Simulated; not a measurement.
# Single-point calculation, with input and output: CH6LiNSi

The run: single-point calculation of CH6LiNSi. Method and program: RKS PBE-D4/def2-TZVPP.

The geometry is a minimum found at another level. The geometry comes from this level: PBE0-D4/def2-TZVP.

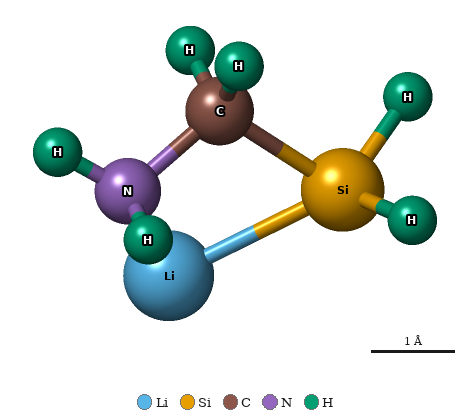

**Figure 1.** The structure as given in the input (ball-and-stick view, seen at a tilt). Sticks mark near contacts.

The input
```yaml
crystal:
  periodic: [false, false, false]
  atoms:
    - {symbol: Li, position_ang: [-1.352664, 1.045514, -1.122462]}
    - {symbol: Si, position_ang: [0.197726, 1.378847, 0.713891]}
    - {symbol: C, position_ang: [-0.014794, -0.531659, 0.319530]}
    - {symbol: N, position_ang: [-0.360832, -0.676623, -1.131367]}
    - {symbol: H, position_ang: [1.686239, 1.576657, 0.556685]}
    - {symbol: H, position_ang: [0.046891, 1.398716, 2.210542]}
    - {symbol: H, position_ang: [0.835081, -1.169479, 0.585551]}
    - {symbol: H, position_ang: [-0.876334, -0.885312, 0.894561]}
    - {symbol: H, position_ang: [-0.641629, -1.626760, -1.350872]}
    - {symbol: H, position_ang: [0.480315, -0.509902, -1.676040]}
basis:
  gaussian: {orbitals: def2-TZVPP}
hamiltonian: {xc: pbe, dispersion: d4}
```

Launched with:
```bash
dft run in.yaml --threads 2 --pin off --events-out ev --progress --plain --max-ram 4352MiB
```

The program's output
```
Functional definition: PBE
  name "PBE"
  cite "Perdew, Burke & Ernzerhof, Phys. Rev. Lett. 77, 3865 (1996) doi:10.1103/PhysRevLett.77.3865"
  parent pbe
  parameter kappa = 0.804
  parameter beta = 0.06672455060314922
  exchange = pbe_x(kappa = kappa, mu = beta*pi^2/3)
  correlation = pbe_c(beta = beta)
1122 factors; their error is unknown
mean field evaluation 1: about -10687.0496 eV, gradient 7.5e1 eV
mean field evaluation 2: about -10625.2747 eV, gradient 1.6e2 eV
mean field evaluation 4: about -10699.7969 eV, gradient 9.6e0 eV
mean field evaluation 8: about -10700.0815 eV, gradient 3.2e-1 eV
mean field evaluation 16: about -10700.0534 eV, gradient 2.8e-4 eV
mean field -10700.05339742 eV, -393.2197095983 hartree, gradient 4.8e-5 eV, S^2 0.000000; 0 other end points of the search recorded, 0 dependent functions left out
reference -10700.05345603 eV, -393.2197117523 hartree; 18, 18 occupied and 189, 189 virtual orbitals, 1122 factors
Total energy: -10700.23802634 eV, -393.2264945861 hartree
```

Results in brief

- outcome: converged
- total energy: −10700.2380 eV
- mean-field energy: −10700.0535 eV
- dispersion energy: −0.1846 eV
- SCF solution under orbital rotations: stable
- hardware: 2 threads of Intel Xeon @ 2.50GHz, 31 GiB of memory available, shared host
- wall time: 4.5 s (CPU time 8.5 s)
- peak memory: 0.24 GiB
